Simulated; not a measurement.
HfSeS (model structure): absorbance of the free sheet against photon energy.

Method: DFT, PBE, plane-wave PAW, default files, scalar-relativistic, independent-particle optical response without local fields. Settings: response mesh 30×30×1, line width 0.15 eV, cutoff 420 eV, fixed occupations, geometry relaxed. Values taken over the cell's volume include its vacuum. Excitons and phonon-assisted transitions are missing, and so are local fields; PBE gaps are as a rule too small, which pulls the onset down and the polarisability up.

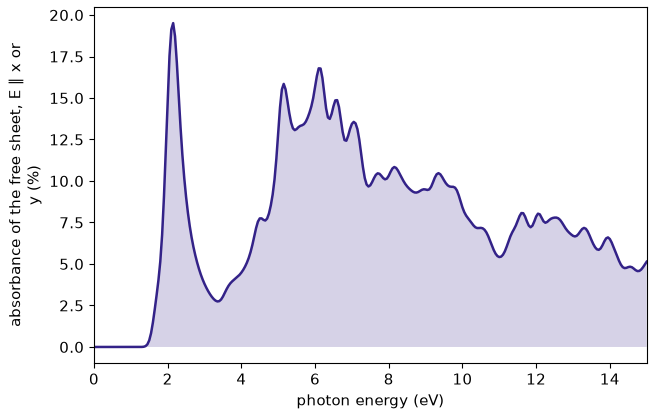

Absorbance of the free sheet, E ∥ x or y against photon energy.

Q: What are the main numbers here, and why do they look so?

Light drives vertical transitions, so the absorption sets in only above the least direct gap, 1.63 eV, apart from the broadening. Distinct peaks of the absorbance of the free sheet, E ∥ x or y stand at 2.15, 5.15, 6.10 and 11.60 eV; the one at 2.15 eV is strongest. It passes 3 % of its top at 1.55 eV.

The absorbance of the free sheet, E ∥ x or y has structure finer than the step of the table below, so its rows give means over 1 eV, whole bins alone (the curve runs from 0 to 15 eV). Peaks (eV: height): 2.1: 19.5, 5.2: 15.8, 6.1: 16.8, 11.6: 8.07.

Absorbance of the free sheet, E ∥ x or y against photon energy; means over each step:

| photon energy (eV) | absorbance of the free sheet, E ∥ x or y (%) |
| --- | --- |
| 1 | 0.0213 |
| 2 | 10.3 |
| 3 | 4.44 |
| 4 | 4.90 |
| 5 | 11.6 |
| 6 | 14.6 |
| 7 | 12.6 |
| 8 | 10.3 |
| 9 | 9.71 |
| 10 | 8.52 |
| 11 | 6.36 |
| 12 | 7.70 |
| 13 | 7.09 |
| 14 | 5.78 |

Cost of the run (SCF and optical response, PBE, HfSeS, 3 atoms, k-mesh 12×12×1, cutoff 420 eV, dense mesh 30×30×1): 20 min of wall time on 4 threads of Arm Neoverse V2, shared host.

[Hosts, paths, dates, database ids (printed as entryN), source tags and the programs' standing remarks are cut or masked in the printed files.]
